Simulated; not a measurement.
**TiSiH₂ (quintet): wB97M-V, B2PLYP over a scan of the distance Ti1–Si2, def2-SVP**

How well do these functionals follow the top wave-function level for TiSiH₂ (quintet) over a scan of the distance Ti1–Si2?

The runs use an electronic-structure code, Gaussian basis; def2-SVP, all electrons in the functionals, frozen cores in the correlation of double hybrids and RPA.

Plan: wB97M-V, B2PLYP, at 2.040 Å; 2.251 Å; 2.493 Å; 2.708 Å; 3.046 Å; 3.417 Å; 4.070 Å; 4.717 Å; 5.599 Å; 6.886 Å; 8.593 Å.

12 further runs of the same task are left out: 1 for a mislabelled method, 10 that didn't finish, 1 set aside as unsound or not needed.

## Step 1: The system

The geometry derives from a PBE0/def2-TZVP stationary point (not a proven minimum). One bond is set to the value named and the two fragments are kept rigid.

4 atoms, charge 0, spin multiplicity 5.

Atoms are counted from 1 here; the program's logs count them from 0.

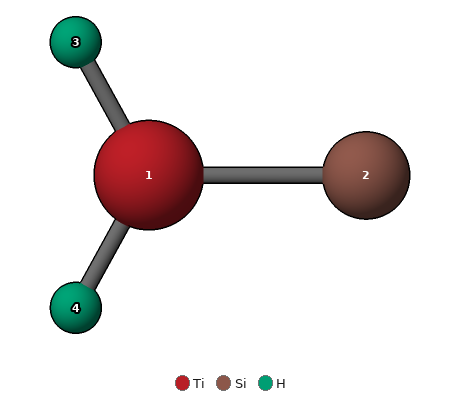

The geometry (titanium red, silicon brown, hydrogen teal); atoms are numbered from 1 in the order of the file.

No dispersion term is added; wB97M-V holds VV10 nonlocal correlation.

The geometry shown and the zero of energy belong to the point 2.493 Å. The yardstick, UCCSD(T), and other wave-function levels (R restricted, U unrestricted, valence and pair active spaces) come from earlier runs.

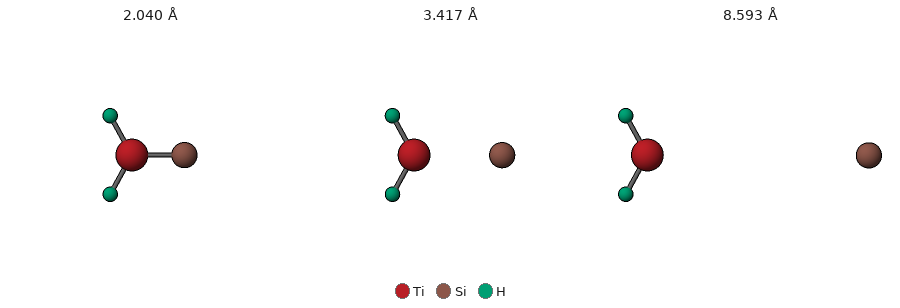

Three points of the scan; sticks are drawn by distance.

## Step 2: wB97M-V, 2.040 Å

in.yaml

```yaml
crystal:
  periodic: [false, false, false]
  atoms:
    - {symbol: Ti, position_ang: [0.000000, 0.000000, 0.713189]}
    - {symbol: Si, position_ang: [0.000000, 0.000000, -1.326811]}
    - {symbol: H, position_ang: [0.000000, 1.527869, 1.550672]}
    - {symbol: H, position_ang: [0.000000, -1.527869, 1.550672]}
basis:
  gaussian: {orbitals: def2-SVP}
magnetization: {spin_polarized: true, initial_magnetization: 4}
hamiltonian: {xc: {name: wB97M-V}}
output: {forces: true, orbitals: {seedname: orbitals}}
```

The run is started by

```bash
> dft run in.yaml --threads 1 --pin off --events-out ev --progress --plain --max-ram 2393MiB
```

Output (excerpt; [...] marks lines left out):

```text
Functional definition: wB97M-V
  name "wB97M-V"
  cite "Mardirossian & Head-Gordon, J. Chem. Phys. 144, 214110 (2016) doi:10.1063/1.4952647"
  cite "Becke, J. Chem. Phys. 107, 8554 (1997) doi:10.1063/1.475007"
  cite "Vydrov & Van Voorhis, J. Chem. Phys. 133, 244103 (2010) doi:10.1063/1.3521275"
  # Of w^i u^j: cxij and so on, Table III.
[...]
  gx(w, u) = 1 - cx + cx01*u + cx10*w
  gss(w, u) = css00 + css04*u^4 + css10*w + css20*w^2 + css43*w^4*u^3
  gos(w, u) = cos00 + cos10*w + (cos20 + cos21*u)*w^2 + (cos60 + cos61*u)*w^6
[...]
      + integral(e_c_pw_mod_opposite_spin*gos(b97_w_opposite, b97_u_opposite)) + vv10(b, c)
622 factors; integrals over basis functions are off by at most 1.1e-3 eV
174 factors; integrals over basis functions are off by at most 1.5e-4 eV
[...]
mean field -31010.94946864 eV, -1139.6313729960 hartree, gradient 1.2e-5 eV, S^2 6.021865; 2 other end points of the search recorded, 0 dependent functions left out
[...]
reference -31010.94951665 eV, -1139.6313747603 hartree; 21, 17 occupied and 38, 42 virtual orbitals, 622 factors
Total energy: -31010.94951665 eV, -1139.6313747603 hartree
Atom 0 at     0.000000     0.000000     0.713189 Å, force     0.000000    -0.000000     7.688094 eV/Å
Atom 1 at     0.000000     0.000000    -1.326811 Å, force     0.000000     0.000000    -7.420980 eV/Å
Atom 2 at     0.000000     1.527869     1.550672 Å, force    -0.000000     0.098844    -0.133557 eV/Å
Atom 3 at     0.000000    -1.527869     1.550672 Å, force    -0.000000    -0.098844    -0.133557 eV/Å
Dipole moment:     0.000000     0.000000    -0.545137 e Å
```

Wall time 14 s (1 thread of Intel Xeon 6975P-C, shared host); peak memory 0.32 GiB.

From the report: ⟨S²⟩ of the determinant 6.022 (pure quintet: 6.00).

## Step 3: wB97M-V, 2.251 Å

in.yaml

```yaml
crystal:
  periodic: [false, false, false]
  atoms:
    - {symbol: Ti, position_ang: [0.000000, 0.000000, 0.789194]}
    - {symbol: Si, position_ang: [0.000000, 0.000000, -1.461806]}
    - {symbol: H, position_ang: [0.000000, 1.527869, 1.626677]}
    - {symbol: H, position_ang: [0.000000, -1.527869, 1.626677]}
basis:
  gaussian: {orbitals: def2-SVP}
magnetization: {spin_polarized: true, initial_magnetization: 4}
hamiltonian: {xc: {name: wB97M-V}}
output: {forces: true, orbitals: {seedname: orbitals}}
```

Launched as before.

Output:

```text
Functional definition: wB97M-V
  name "wB97M-V"
  cite "Mardirossian & Head-Gordon, J. Chem. Phys. 144, 214110 (2016) doi:10.1063/1.4952647"
  cite "Becke, J. Chem. Phys. 107, 8554 (1997) doi:10.1063/1.475007"
  cite "Vydrov & Van Voorhis, J. Chem. Phys. 133, 244103 (2010) doi:10.1063/1.3521275"
  # Of w^i u^j: cxij and so on, Table III.
  parameter omega = 0.3/bohr
  parameter cx = 0.15
  parameter cx01 = 1.007
  parameter cx10 = 0.259
  parameter css00 = 0.443
  parameter css04 = -1.437
  parameter css10 = -4.535
  parameter css20 = -3.390
  parameter css43 = 4.278
  parameter cos00 = 1.000
  parameter cos10 = 1.358
  parameter cos20 = 2.924
  parameter cos21 = -8.812
  parameter cos60 = -1.390
  parameter cos61 = 9.142
  parameter b = 6.0
  parameter c = 0.01
  gx(w, u) = 1 - cx + cx01*u + cx10*w
  gss(w, u) = css00 + css04*u^4 + css10*w + css20*w^2 + css43*w^4*u^3
  gos(w, u) = cos00 + cos10*w + (cos20 + cos21*u)*w^2 + (cos60 + cos61*u)*w^6
  exchange = spin_sum(e_x_unif_sr(omega)*gx(b97_w, b97_u_x)) + cx*exact_x_sr(omega) + exact_x_lr(omega)
  correlation = spin_sum(e_c_pw_mod_same_spin*gss(b97_w, b97_u_same))
      + integral(e_c_pw_mod_opposite_spin*gos(b97_w_opposite, b97_u_opposite)) + vv10(b, c)
622 factors; integrals over basis functions are off by at most 1.1e-3 eV
173 factors; integrals over basis functions are off by at most 1.6e-4 eV
mean field evaluation 1: about -31010.1201 eV, gradient 1.2e1 eV
mean field evaluation 2: about -31010.6529 eV, gradient 1.3e1 eV
mean field evaluation 4: about -31011.9045 eV, gradient 1.1e0 eV
mean field evaluation 8: about -31011.9543 eV, gradient 9.4e-2 eV
mean field evaluation 16: about -31011.9549 eV, gradient 1.6e-3 eV
mean field evaluation 32: about -31011.8872 eV, gradient 6.6e-1 eV
mean field -31011.95492446 eV, -1139.6683228160 hartree, gradient 1.4e-5 eV, S^2 6.021518; 4 other end points of the search recorded, 0 dependent functions left out
the calculation of the forces begins
reference -31011.95497540 eV, -1139.6683246880 hartree; 21, 17 occupied and 38, 42 virtual orbitals, 622 factors
Total energy: -31011.95497540 eV, -1139.6683246880 hartree
Atom 0 at     0.000000     0.000000     0.789194 Å, force     0.000000     0.000000     2.789323 eV/Å
Atom 1 at     0.000000     0.000000    -1.461806 Å, force     0.000000     0.000000    -2.603373 eV/Å
Atom 2 at     0.000000     1.527869     1.626677 Å, force    -0.000000     0.011543    -0.092975 eV/Å
Atom 3 at     0.000000    -1.527869     1.626677 Å, force    -0.000000    -0.011543    -0.092975 eV/Å
Dipole moment:     0.000000    -0.000000    -0.427827 e Å
```

Wall time 13 s (1 thread of Intel Xeon 6975P-C, shared host); peak memory 0.32 GiB.

From the report: ⟨S²⟩ of the determinant 6.022 (pure quintet: 6.00).

## Step 4: wB97M-V, 2.493 Å

in.yaml

```yaml
crystal:
  periodic: [false, false, false]
  atoms:
    - {symbol: Ti, position_ang: [0.000000, 0.000000, 0.876466]}
    - {symbol: Si, position_ang: [0.000000, 0.000000, -1.616810]}
    - {symbol: H, position_ang: [0.000000, 1.527869, 1.713949]}
    - {symbol: H, position_ang: [0.000000, -1.527869, 1.713949]}
basis:
  gaussian: {orbitals: def2-SVP}
magnetization: {spin_polarized: true, initial_magnetization: 4}
hamiltonian: {xc: {name: wB97M-V}}
output: {orbitals: {seedname: orbitals}}
```

Launched as before.

Output (excerpt; [...] marks lines left out):

```text
Functional definition: wB97M-V
  name "wB97M-V"
  cite "Mardirossian & Head-Gordon, J. Chem. Phys. 144, 214110 (2016) doi:10.1063/1.4952647"
  cite "Becke, J. Chem. Phys. 107, 8554 (1997) doi:10.1063/1.475007"
  cite "Vydrov & Van Voorhis, J. Chem. Phys. 133, 244103 (2010) doi:10.1063/1.3521275"
  # Of w^i u^j: cxij and so on, Table III.
[...]
  gx(w, u) = 1 - cx + cx01*u + cx10*w
[...]
622 factors; integrals over basis functions are off by at most 1.0e-3 eV
173 factors; integrals over basis functions are off by at most 1.7e-4 eV
[...]
mean field -31012.20597474 eV, -1139.6775487434 hartree, gradient 5.9e-6 eV, S^2 6.022332; 4 other end points of the search recorded, 0 dependent functions left out
reference -31012.20602525 eV, -1139.6775505998 hartree; 21, 17 occupied and 38, 42 virtual orbitals, 622 factors
Total energy: -31012.20602525 eV, -1139.6775505998 hartree
```

Wall time 14 s (1 thread of Intel Xeon 6975P-C, shared host); peak memory 0.33 GiB.

From the report: ⟨S²⟩ of the determinant 6.022 (pure quintet: 6.00).

## Step 5: wB97M-V, 2.708 Å

in.yaml

```yaml
crystal:
  periodic: [false, false, false]
  atoms:
    - {symbol: Ti, position_ang: [0.000000, 0.000000, 0.953813]}
    - {symbol: Si, position_ang: [0.000000, 0.000000, -1.754187]}
    - {symbol: H, position_ang: [0.000000, 1.527869, 1.791296]}
    - {symbol: H, position_ang: [0.000000, -1.527869, 1.791296]}
basis:
  gaussian: {orbitals: def2-SVP}
magnetization: {spin_polarized: true, initial_magnetization: 4}
hamiltonian: {xc: {name: wB97M-V}}
output: {forces: true, orbitals: {seedname: orbitals}}
```

Same command.

Output:

```text
Functional definition: wB97M-V
  name "wB97M-V"
  cite "Mardirossian & Head-Gordon, J. Chem. Phys. 144, 214110 (2016) doi:10.1063/1.4952647"
  cite "Becke, J. Chem. Phys. 107, 8554 (1997) doi:10.1063/1.475007"
  cite "Vydrov & Van Voorhis, J. Chem. Phys. 133, 244103 (2010) doi:10.1063/1.3521275"
  # Of w^i u^j: cxij and so on, Table III.
  parameter omega = 0.3/bohr
  parameter cx = 0.15
  parameter cx01 = 1.007
  parameter cx10 = 0.259
  parameter css00 = 0.443
  parameter css04 = -1.437
  parameter css10 = -4.535
  parameter css20 = -3.390
  parameter css43 = 4.278
  parameter cos00 = 1.000
  parameter cos10 = 1.358
  parameter cos20 = 2.924
  parameter cos21 = -8.812
  parameter cos60 = -1.390
  parameter cos61 = 9.142
  parameter b = 6.0
  parameter c = 0.01
  gx(w, u) = 1 - cx + cx01*u + cx10*w
  gss(w, u) = css00 + css04*u^4 + css10*w + css20*w^2 + css43*w^4*u^3
  gos(w, u) = cos00 + cos10*w + (cos20 + cos21*u)*w^2 + (cos60 + cos61*u)*w^6
  exchange = spin_sum(e_x_unif_sr(omega)*gx(b97_w, b97_u_x)) + cx*exact_x_sr(omega) + exact_x_lr(omega)
  correlation = spin_sum(e_c_pw_mod_same_spin*gss(b97_w, b97_u_same))
      + integral(e_c_pw_mod_opposite_spin*gos(b97_w_opposite, b97_u_opposite)) + vv10(b, c)
622 factors; integrals over basis functions are off by at most 1.0e-3 eV
173 factors; integrals over basis functions are off by at most 1.8e-4 eV
mean field evaluation 1: about -31010.5630 eV, gradient 9.3e0 eV
mean field evaluation 2: about -31011.4968 eV, gradient 7.0e0 eV
mean field evaluation 4: about -31011.9544 eV, gradient 1.5e0 eV
mean field evaluation 8: about -31012.0308 eV, gradient 1.8e-1 eV
mean field evaluation 16: about -31012.0361 eV, gradient 1.1e-2 eV
mean field evaluation 32: about -31012.0361 eV, gradient 5.0e-5 eV
mean field -31012.03607929 eV, -1139.6713052008 hartree, gradient 6.9e-6 eV, S^2 6.023986; 4 other end points of the search recorded, 0 dependent functions left out
the calculation of the forces begins
reference -31012.03612684 eV, -1139.6713069484 hartree; 21, 17 occupied and 38, 42 virtual orbitals, 622 factors
Total energy: -31012.03612684 eV, -1139.6713069484 hartree
Atom 0 at     0.000000     0.000000     0.953813 Å, force     0.000000     0.000000    -1.118456 eV/Å
Atom 1 at     0.000000     0.000000    -1.754187 Å, force     0.000000    -0.000000     1.256616 eV/Å
Atom 2 at     0.000000     1.527869     1.791296 Å, force    -0.000000    -0.169436    -0.069080 eV/Å
Atom 3 at     0.000000    -1.527869     1.791296 Å, force    -0.000000     0.169436    -0.069080 eV/Å
Dipole moment:    -0.000000     0.000000    -0.075506 e Å
```

Run time: 16 s. Hardware: 1 thread of Intel Xeon 6975P-C, shared host; peak memory 0.32 GiB.

From the report: ⟨S²⟩ of the determinant 6.024 (pure quintet: 6.00).

From 2.493 Å: +16.4 kJ/mol.

## Step 6: wB97M-V, 3.046 Å

in.yaml

```yaml
crystal:
  periodic: [false, false, false]
  atoms:
    - {symbol: Ti, position_ang: [0.000000, 0.000000, 1.075566]}
    - {symbol: Si, position_ang: [0.000000, 0.000000, -1.970434]}
    - {symbol: H, position_ang: [0.000000, 1.527869, 1.913049]}
    - {symbol: H, position_ang: [0.000000, -1.527869, 1.913049]}
basis:
  gaussian: {orbitals: def2-SVP}
magnetization: {spin_polarized: true, initial_magnetization: 4}
hamiltonian: {xc: {name: wB97M-V}}
output: {forces: true, orbitals: {seedname: orbitals}}
```

Same command.

Output:

```text
Functional definition: wB97M-V
  name "wB97M-V"
  cite "Mardirossian & Head-Gordon, J. Chem. Phys. 144, 214110 (2016) doi:10.1063/1.4952647"
  cite "Becke, J. Chem. Phys. 107, 8554 (1997) doi:10.1063/1.475007"
  cite "Vydrov & Van Voorhis, J. Chem. Phys. 133, 244103 (2010) doi:10.1063/1.3521275"
  # Of w^i u^j: cxij and so on, Table III.
  parameter omega = 0.3/bohr
  parameter cx = 0.15
  parameter cx01 = 1.007
  parameter cx10 = 0.259
  parameter css00 = 0.443
  parameter css04 = -1.437
  parameter css10 = -4.535
  parameter css20 = -3.390
  parameter css43 = 4.278
  parameter cos00 = 1.000
  parameter cos10 = 1.358
  parameter cos20 = 2.924
  parameter cos21 = -8.812
  parameter cos60 = -1.390
  parameter cos61 = 9.142
  parameter b = 6.0
  parameter c = 0.01
  gx(w, u) = 1 - cx + cx01*u + cx10*w
  gss(w, u) = css00 + css04*u^4 + css10*w + css20*w^2 + css43*w^4*u^3
  gos(w, u) = cos00 + cos10*w + (cos20 + cos21*u)*w^2 + (cos60 + cos61*u)*w^6
  exchange = spin_sum(e_x_unif_sr(omega)*gx(b97_w, b97_u_x)) + cx*exact_x_sr(omega) + exact_x_lr(omega)
  correlation = spin_sum(e_c_pw_mod_same_spin*gss(b97_w, b97_u_same))
      + integral(e_c_pw_mod_opposite_spin*gos(b97_w_opposite, b97_u_opposite)) + vv10(b, c)
622 factors; integrals over basis functions are off by at most 1.0e-3 eV
173 factors; integrals over basis functions are off by at most 1.9e-4 eV
mean field evaluation 1: about -31010.1076 eV, gradient 8.5e0 eV
mean field evaluation 2: about -31011.1527 eV, gradient 4.2e0 eV
mean field evaluation 4: about -31011.4001 eV, gradient 1.7e0 eV
mean field evaluation 8: about -31011.4760 eV, gradient 4.3e-1 eV
mean field evaluation 16: about -31011.5192 eV, gradient 5.4e-2 eV
mean field evaluation 32: about -31011.5196 eV, gradient 1.2e-4 eV
mean field -31011.51960893 eV, -1139.6523252654 hartree, gradient 9.2e-6 eV, S^2 6.027833; 3 other end points of the search recorded, 0 dependent functions left out
the calculation of the forces begins
reference -31011.51965081 eV, -1139.6523268043 hartree; 21, 17 occupied and 38, 42 virtual orbitals, 622 factors
Total energy: -31011.51965081 eV, -1139.6523268043 hartree
Atom 0 at     0.000000     0.000000     1.075566 Å, force     0.000000     0.000000    -1.395305 eV/Å
Atom 1 at     0.000000     0.000000    -1.970434 Å, force    -0.000000    -0.000000     1.578474 eV/Å
Atom 2 at     0.000000     1.527869     1.913049 Å, force    -0.000000    -0.249275    -0.091585 eV/Å
Atom 3 at     0.000000    -1.527869     1.913049 Å, force    -0.000000     0.249275    -0.091585 eV/Å
Dipole moment:     0.000000     0.000000     0.148881 e Å
```

Wall time 20 s (1 thread of Intel Xeon 6975P-C, shared host); peak memory 0.33 GiB.

From the report: ⟨S²⟩ of the determinant 6.028 (pure quintet: 6.00).

From 2.493 Å: +66.2 kJ/mol.

## Step 7: wB97M-V, 3.417 Å

in.yaml

```yaml
crystal:
  periodic: [false, false, false]
  atoms:
    - {symbol: Ti, position_ang: [0.000000, 0.000000, 1.209207]}
    - {symbol: Si, position_ang: [0.000000, 0.000000, -2.207793]}
    - {symbol: H, position_ang: [0.000000, 1.527869, 2.046690]}
    - {symbol: H, position_ang: [0.000000, -1.527869, 2.046690]}
basis:
  gaussian: {orbitals: def2-SVP}
magnetization: {spin_polarized: true, initial_magnetization: 4}
hamiltonian: {xc: {name: wB97M-V}}
output: {orbitals: {seedname: orbitals}}
```

Same command.

Output (excerpt; [...] marks lines left out):

```text
Functional definition: wB97M-V
  name "wB97M-V"
  cite "Mardirossian & Head-Gordon, J. Chem. Phys. 144, 214110 (2016) doi:10.1063/1.4952647"
  cite "Becke, J. Chem. Phys. 107, 8554 (1997) doi:10.1063/1.475007"
  cite "Vydrov & Van Voorhis, J. Chem. Phys. 133, 244103 (2010) doi:10.1063/1.3521275"
  # Of w^i u^j: cxij and so on, Table III.
[...]
  gx(w, u) = 1 - cx + cx01*u + cx10*w
[...]
622 factors; integrals over basis functions are off by at most 1.0e-3 eV
173 factors; integrals over basis functions are off by at most 1.9e-4 eV
[...]
mean field -31011.03772233 eV, -1139.6346162594 hartree, gradient 8.8e-6 eV, S^2 6.025151; 3 other end points of the search recorded, 0 dependent functions left out
reference -31011.03776392 eV, -1139.6346177877 hartree; 21, 17 occupied and 38, 42 virtual orbitals, 622 factors
Total energy: -31011.03776392 eV, -1139.6346177877 hartree
```

Wall time 17 s (1 thread of Intel Xeon 6975P-C, shared host); peak memory 0.33 GiB.

From the report: ⟨S²⟩ of the determinant 6.025 (pure quintet: 6.00).

From 2.493 Å: +112.7 kJ/mol.

## Step 8: wB97M-V, 4.070 Å

in.yaml

```yaml
crystal:
  periodic: [false, false, false]
  atoms:
    - {symbol: Ti, position_ang: [0.000000, 0.000000, 1.444428]}
    - {symbol: Si, position_ang: [0.000000, 0.000000, -2.625572]}
    - {symbol: H, position_ang: [0.000000, 1.527869, 2.281911]}
    - {symbol: H, position_ang: [0.000000, -1.527869, 2.281911]}
basis:
  gaussian: {orbitals: def2-SVP}
magnetization: {spin_polarized: true, initial_magnetization: 4}
hamiltonian: {xc: {name: wB97M-V}}
output: {forces: true, orbitals: {seedname: orbitals}}
```

Launched as before.

Output:

```text
Functional definition: wB97M-V
  name "wB97M-V"
  cite "Mardirossian & Head-Gordon, J. Chem. Phys. 144, 214110 (2016) doi:10.1063/1.4952647"
  cite "Becke, J. Chem. Phys. 107, 8554 (1997) doi:10.1063/1.475007"
  cite "Vydrov & Van Voorhis, J. Chem. Phys. 133, 244103 (2010) doi:10.1063/1.3521275"
  # Of w^i u^j: cxij and so on, Table III.
  parameter omega = 0.3/bohr
  parameter cx = 0.15
  parameter cx01 = 1.007
  parameter cx10 = 0.259
  parameter css00 = 0.443
  parameter css04 = -1.437
  parameter css10 = -4.535
  parameter css20 = -3.390
  parameter css43 = 4.278
  parameter cos00 = 1.000
  parameter cos10 = 1.358
  parameter cos20 = 2.924
  parameter cos21 = -8.812
  parameter cos60 = -1.390
  parameter cos61 = 9.142
  parameter b = 6.0
  parameter c = 0.01
  gx(w, u) = 1 - cx + cx01*u + cx10*w
  gss(w, u) = css00 + css04*u^4 + css10*w + css20*w^2 + css43*w^4*u^3
  gos(w, u) = cos00 + cos10*w + (cos20 + cos21*u)*w^2 + (cos60 + cos61*u)*w^6
  exchange = spin_sum(e_x_unif_sr(omega)*gx(b97_w, b97_u_x)) + cx*exact_x_sr(omega) + exact_x_lr(omega)
  correlation = spin_sum(e_c_pw_mod_same_spin*gss(b97_w, b97_u_same))
      + integral(e_c_pw_mod_opposite_spin*gos(b97_w_opposite, b97_u_opposite)) + vv10(b, c)
624 factors; integrals over basis functions are off by at most 1.0e-3 eV
173 factors; integrals over basis functions are off by at most 2.1e-4 eV
mean field evaluation 1: about -31006.5522 eV, gradient 1.6e1 eV
mean field evaluation 2: about -30998.9038 eV, gradient 3.0e1 eV
mean field evaluation 4: about -31009.7273 eV, gradient 5.0e0 eV
mean field evaluation 8: about -31010.1490 eV, gradient 6.2e-1 eV
mean field evaluation 16: about -31010.5607 eV, gradient 3.4e-2 eV
mean field evaluation 32: about -31010.6261 eV, gradient 3.2e-2 eV
mean field evaluation 64: about -31010.7058 eV, gradient 4.8e-3 eV
mean field evaluation 96: about -31010.6593 eV, gradient 3.5e-1 eV
mean field -31010.70580379 eV, -1139.6224184779 hartree, gradient 3.2e-10 eV, S^2 6.009469; 4 other end points of the search recorded, 0 dependent functions left out
the calculation of the forces begins
reference -31010.70586385 eV, -1139.6224206849 hartree; 21, 17 occupied and 38, 42 virtual orbitals, 624 factors
Total energy: -31010.70586385 eV, -1139.6224206849 hartree
Atom 0 at     0.000000     0.000000     1.444428 Å, force    -0.000000    -0.000000    -0.353134 eV/Å
Atom 1 at     0.000000     0.000000    -2.625572 Å, force     0.000000     0.000000     0.124814 eV/Å
Atom 2 at     0.000000     1.527869     2.281911 Å, force     0.000000     0.238491     0.114160 eV/Å
Atom 3 at     0.000000    -1.527869     2.281911 Å, force     0.000000    -0.238491     0.114160 eV/Å
Dipole moment:     0.000000     0.000000    -1.026763 e Å
```

Wall time 78 s (1 thread of Intel Xeon 6975P-C, shared host); peak memory 0.34 GiB.

From the report: ⟨S²⟩ of the determinant 6.009 (pure quintet: 6.00).

From 2.493 Å: +144.7 kJ/mol.

(Continued in part 2 of 3.)
